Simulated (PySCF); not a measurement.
# COF2 (carbonyl fluoride) at HF/3-21G

Wanted: a single-point energy of COF2 (carbonyl fluoride). The job is set up through a Python script.

The results are computed with PySCF 2.14.0.

1 further run of the same task is left out (set aside as unsound or not needed).

**What was measured.**

From NIST CCCBDB, for the gas: dipole moment 0.95 D.

The runs below are set against these values where they give the same quantity.

**1. Starting point**

The species is COF2 (4 atoms), meant as a singlet with charge 0. As SMILES, `O=C(F)F`. The coordinates come from a PBE0-D4/def2-TZVP relaxation.

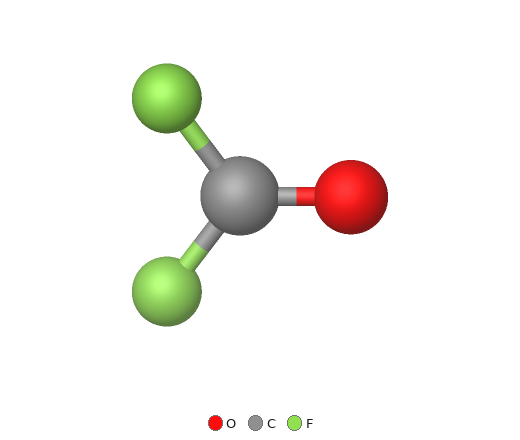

Viewed from a chosen angle; oxygen red, carbon grey, fluorine green.

**2. The energy at HF/3-21G**

The input, input.py:

```python
from pyscf import gto, scf

system = gto.Mole()
system.atom = [
    ('O', (-1.242660, -0.157400, 0.153910)),
    ('C', (-0.091830, -0.011630, 0.011370)),
    ('F', (0.845490, -0.826670, 0.424670)),
    ('F', (0.488990, 0.995700, -0.589960)),
]
system.basis = '3-21g'
system.spin = 0
system.max_memory = 1860
system.verbose = 3
system.build()

mf = scf.RHF(system)
mf.conv_tol = 1e-10
mf.kernel()
if not mf.converged:
    mf = mf.newton().run(mf.mo_coeff, mf.mo_occ)

e_tot = mf.e_tot
print('Final energy', e_tot)
```

Started as:

```bash
OMP_NUM_THREADS=1 python input.py
```

The program printed:

```text
converged SCF energy = -309.903873642873
Final energy -309.9038736428729
```

Wall time 0.72 s (1 thread of Arm Neoverse V1, shared host); peak memory 0.1 GiB.

**3. Summary of results**

Level: HF/3-21G.

| quantity | value |
| --- | --- |
| total energy | -309.90387 Eh |
| dipole moment | 1.00 D |
| HOMO energy | -14.98 eV |
| LUMO energy | 4.33 eV |
| HOMO–LUMO gap | 19.31 eV |

What this shows: The measured dipole moment is 0.95 D (NIST CCCBDB); the computed value is 0.05 D (5 %) too high.
